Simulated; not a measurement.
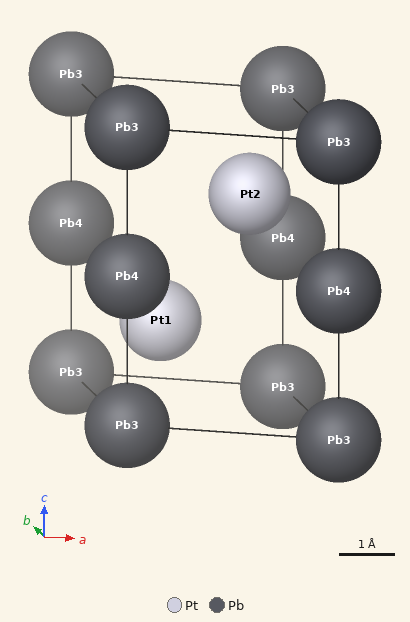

Figure 1. The input geometry of run 1 (spheres-only view of the cell of the calculation, seen slightly off an axis; atoms are numbered from 1 in the order of the input).

**What a change does: single-point calculation on PtPb**

System: PtPb (4 atoms in the cell).
Method of run 1: DFT PBEsol, scalar-relativistic, plane waves, PAW, no spin polarisation.

The structure derives from an entry of the Crystallography Open Database. Text and figures count atoms from 1; the logs count them from 0 in places.

### Input, run 1
```yaml
crystal:
  lattice:
    - [4.043833338, 0.0, 0.0]
    - [-2.021916669, 3.5020623994, 0.0]
    - [0.0, 0.0, 5.68236944]
  atoms:
    - { symbol: Pt, position: [0.3333333333, 0.6666666667, 0.25] }
    - { symbol: Pt, position: [0.6666666667, 0.3333333333, 0.75] }
    - { symbol: Pb, position: [0.0, 0.0, 0.0] }
    - { symbol: Pb, position: [0.0, 0.0, 0.5] }
basis:
  ecutwfc: 420
kpoints:
  mp_grid: { grid: [12, 12, 8] }
hamiltonian:
  xc: pbesol
scf:
  occupations: { method: gaussian, width: 0.1 }
output:
  forces: true
  stress: true
  eigenvalues: true
  populations: true
```

Command:
```bash
dft run input.yaml --threads 1 --pin off --max-ram 1331MiB --backend cpu --events-out ev --progress --plain --runs-dir out
```

Hardware: 1 thread of an x86-64 CPU, shared host.

### Output, shortened to warnings, some set-up lines, iterations and results (run 1)
```
Basis set: ecut = 420 eV, 1567 PW (Γ), exchange–correlation on 60×60×80 points (8 copies of the dense FFT grid, shifted against one another)
Symmetry: 24 space group operations
k-points: 95 of 1152
Initial density: superposition of atomic densities (neutral atoms: chi_scale 0, normalization atom), corrected by the library's trained network
[...]
SCF iter   1: F=—  HF=-48275.853823 eV  |F-HF|=—  |Δ(HF+E_count)|=         —  Δρ=5.43e-3  dr2=2.16e-2  ethr=1.77e-3  ⟨swp⟩=7.9  Hψ=16165  notcnv=0  defer=8
SCF iter   2: F=—  HF=-48275.848091 eV  |F-HF|=—  |Δ(HF+E_count)|=   5.73e-3  Δρ=2.76e-3  dr2=5.99e-3  ethr=3.38e-5  ⟨swp⟩=2.1  Hψ=6137  notcnv=0  defer=14
SCF iter   3: F=—  HF=-48275.846013 eV  |F-HF|=—  |Δ(HF+E_count)|=   2.08e-3  Δρ=5.39e-4  dr2=2.76e-4  ethr=9.36e-6  ⟨swp⟩=2.0  Hψ=5730  notcnv=0  defer=14
SCF iter   4: F=—  HF=-48275.845983 eV  |F-HF|=—  |Δ(HF+E_count)|=   2.96e-5  Δρ=1.50e-4  dr2=3.43e-5  ethr=4.31e-7  ⟨swp⟩=2.2  Hψ=5118  notcnv=0  defer=14
SCF iter   5: F=—  HF=-48275.845985 eV  |F-HF|=—  |Δ(HF+E_count)|=   1.89e-6  Δρ=5.87e-5  dr2=3.99e-6  ethr=5.36e-8  ⟨swp⟩=1.9  Hψ=3956  notcnv=0  defer=14
SCF iter   6: F=—  HF=-48275.845986 eV  |F-HF|=—  |Δ(HF+E_count)|=   7.78e-7  Δρ=1.37e-5  dr2=1.43e-7  ethr=6.23e-9  ⟨swp⟩=2.0  Hψ=4846  notcnv=0  defer=14
SCF iter   7: F=-48275.845986 eV  HF=-48275.845986 eV  |F-HF|=2.47e-9  |Δ(HF+E_count)|=   8.54e-8  Δρ=3.59e-6  dr2=9.18e-9  ethr=1.56e-10  ⟨swp⟩=10.5  Hψ=18310  notcnv=0
SCF 1 converged in 7 iterations: F = -48275.845986 eV  dr2 = 9.18e-9
SCF converged after 7 iterations
Free energy (F): -48275.845986 eV
Harris-Foulkes:  -48275.845986 eV  (|F-HF|=2.47e-9)
Internal energy: -48275.837158 eV  (E = F + TS)
E sigma→0 (E₀):  -48275.841572 eV
Entropy (-TS):   -0.008828 eV (-2.207 meV/atom)
Fermi energy:    17.016707 eV
--- Per-component energies (eV) ---
  E_band       = -391.623524
  E_kinetic    = 1878.003053
  E_local      = -5638.050535  (includes V_loc(G=0)·N_el)
  E_nonlocal   = 1116.831522
  E_hartree    = 2201.730673
  E_xc         = -961.024889
  E_vxc        = -874.175794  (∫ρ·V_xc dr)
  E_paw        = -39159.144714  (= ΣΔE_a)
  E_vpaw       = -1277.695181  (= ΣTr[D̂ρ^β])
  E_aug_tail   = 0.000483  (compensation charges beyond the density's cutoff)
  E_ewald      = -7714.880947
  E_core_change = 0.698196  (= ΣΔE_core)
  E_smearing   = -0.008828  (= −TS)
  E_closure    = -0.000000  (closes the sum)
  Σ components = -48275.845986   (vs F -48275.845986, Δ=0.00e0)
--- Forces (eV/Å), atoms counted from 1 ---
  atom   1  Pt     0.00000000     0.00000000    -0.00000000
  atom   2  Pt     0.00000000    -0.00000000     0.00000000
  atom   3  Pb    -0.00000000     0.00000000     0.00000000
  atom   4  Pb    -0.00000000    -0.00000000     0.00000000
  max |Σ_I F_I| component: 1.85e-17 eV/Å
--- Stress (GPa, compression-positive) ---
       10.944586       0.000000       0.000000
        0.000000      10.944586       0.000000
        0.000000       0.000000      29.274564
  P = ⅓ Tr σ = 17.0546 GPa (170.546 kbar)
--- Löwdin populations: 4 sites ---
  site symbol       q [e]
     0     Pt     17.8725
     1     Pt     17.8725
     2     Pb     13.9837
     3     Pb     13.9837
  spilling = 0.004493 (of n_electrons = 64.000000)
```

The input of run 2 differs as follows (lines with − go, lines with + come):
```diff
-    - [4.043833338, 0.0, 0.0]
-    - [-2.021916669, 3.5020623994, 0.0]
-    - [0.0, 0.0, 5.68236944]
+    - [4.3517034018, 0.0, 0.0]
+    - [-2.1758517009, 3.7686856957, 0.0]
+    - [0.0, 0.0, 5.09552208]
```

Predict how the results change.

With the same functional and potentials, run 2 lies 387.0 meV per atom higher. The pressure goes from 17.05 to 15.90 GPa. The volume per atom goes from 20.12 to 20.89 Å³. The SCF takes 6 iterations against 7. The plane waves at Γ go from 1567 to 1643.

### Output, shortened to warnings, some set-up lines, iterations and results (run 2)
```
Basis set: ecut = 420 eV, 1643 PW (Γ), exchange–correlation on 60×60×72 points (8 copies of the dense FFT grid, shifted against one another)
Symmetry: 24 space group operations
k-points: 95 of 1152
Initial density: superposition of atomic densities (neutral atoms: chi_scale 0, normalization atom), corrected by the library's trained network
[...]
SCF iter   1: F=—  HF=-48274.303085 eV  |F-HF|=—  |Δ(HF+E_count)|=         —  Δρ=4.73e-3  dr2=1.58e-2  ethr=1.77e-3  ⟨swp⟩=7.8  Hψ=16718  notcnv=0  defer=15
SCF iter   2: F=—  HF=-48274.301498 eV  |F-HF|=—  |Δ(HF+E_count)|=   1.59e-3  Δρ=3.45e-3  dr2=9.74e-3  ethr=2.47e-5  ⟨swp⟩=2.7  Hψ=8174  notcnv=0  defer=76
SCF iter   3: F=—  HF=-48274.298056 eV  |F-HF|=—  |Δ(HF+E_count)|=   3.44e-3  Δρ=3.50e-4  dr2=8.91e-5  ethr=1.52e-5  ⟨swp⟩=2.1  Hψ=5864  notcnv=0  defer=76
SCF iter   4: F=—  HF=-48274.298044 eV  |F-HF|=—  |Δ(HF+E_count)|=   1.27e-5  Δρ=6.96e-5  dr2=3.61e-6  ethr=1.39e-7  ⟨swp⟩=2.8  Hψ=6916  notcnv=0  defer=76
SCF iter   5: F=—  HF=-48274.298043 eV  |F-HF|=—  |Δ(HF+E_count)|=   5.65e-7  Δρ=1.49e-5  dr2=1.04e-7  ethr=5.64e-9  ⟨swp⟩=3.1  Hψ=6856  notcnv=0  defer=76
SCF iter   6: F=-48274.298043 eV  HF=-48274.298043 eV  |F-HF|=1.20e-9  |Δ(HF+E_count)|=   3.25e-8  Δρ=2.16e-6  dr2=2.98e-9  ethr=1.56e-10  ⟨swp⟩=11.1  Hψ=19121  notcnv=0
SCF 1 converged in 6 iterations: F = -48274.298043 eV  dr2 = 2.98e-9
SCF converged after 6 iterations
Free energy (F): -48274.298043 eV
Harris-Foulkes:  -48274.298043 eV  (|F-HF|=1.20e-9)
Internal energy: -48274.289566 eV  (E = F + TS)
E sigma→0 (E₀):  -48274.293805 eV
Entropy (-TS):   -0.008477 eV (-2.119 meV/atom)
Fermi energy:    16.164666 eV
--- Per-component energies (eV) ---
  E_band       = -440.437405
  E_kinetic    = 1875.972185
  E_local      = -5815.860358  (includes V_loc(G=0)·N_el)
  E_nonlocal   = 1117.304141
  E_hartree    = 2265.145012
  E_xc         = -959.755370
  E_vxc        = -872.378967  (∫ρ·V_xc dr)
  E_paw        = -39158.216465  (= ΣΔE_a)
  E_vpaw       = -1275.765169  (= ΣTr[D̂ρ^β])
  E_aug_tail   = 0.000433  (compensation charges beyond the density's cutoff)
  E_ewald      = -7599.577341
  E_core_change = 0.698196  (= ΣΔE_core)
  E_smearing   = -0.008477  (= −TS)
  E_closure    = 0.000000  (closes the sum)
  Σ components = -48274.298043   (vs F -48274.298043, Δ=0.00e0)
--- Forces (eV/Å), atoms counted from 1 ---
  atom   1  Pt     0.00000000     0.00000000     0.00000000
  atom   2  Pt     0.00000000    -0.00000000     0.00000000
  atom   3  Pb     0.00000000    -0.00000000    -0.00000000
  atom   4  Pb     0.00000000    -0.00000000     0.00000000
  max |Σ_I F_I| component: 1.73e-18 eV/Å
--- Stress (GPa, compression-positive) ---
        1.166803      -0.000000       0.000000
        0.000000       1.166803       0.000000
        0.000000       0.000000      45.378441
  P = ⅓ Tr σ = 15.9040 GPa (159.040 kbar)
--- Löwdin populations: 4 sites ---
  site symbol       q [e]
     0     Pt     17.8902
     1     Pt     17.8902
     2     Pb     13.9575
     3     Pb     13.9575
  spilling = 0.004759 (of n_electrons = 64.000000)
```

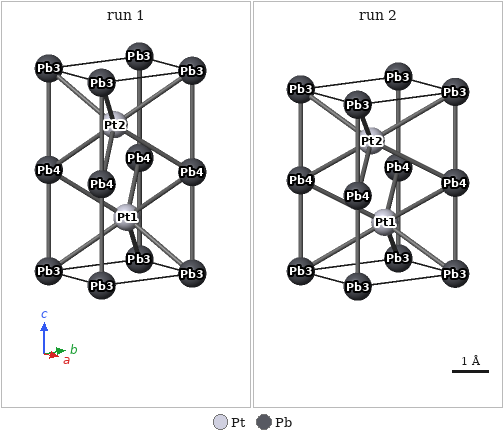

Figure 2. The two input geometries at one scale (ball-and-stick view of the cell of the calculation, seen slightly off an axis). No atom moves by more than 0.005 Å relative to the cell. The drawn cell changes as follows: a = b 4.044 → 4.352 Å (+7.6 %), c 5.682 → 5.096 Å (−10.3 %); the volume changes by +3.8 %. Among the contacts that change: Pb3–Pb4 2.841 → 2.548 Å, Pt1–Pb3 2.733 → 2.817 Å.

### The two runs side by side

| quantity | run 1 | run 2 |
| --- | --- | --- |
| outcome | converged | converged |
| free energy per atom (eV) | −12068.9615 | −12068.5745 |
| energy per atom, smearing taken to zero (eV) | −12068.9604 | −12068.5735 |
| gap on the mesh (eV) | 0.00 | 0.00 |
| pressure (GPa) | 17.05 | 15.90 |
| volume per atom (Å³) | 20.12 | 20.89 |
| largest force (eV/Å) | 0.000 | 0.000 |
| SCF iterations | 7 | 6 |
| irreducible k-points | 95 | 95 |
| plane waves at Γ | 1567 | 1643 |
| wall time (shared host) | 40 s | 40 s |

For both runs: Spin–orbit coupling is left out, which matters for Pb and Pt.
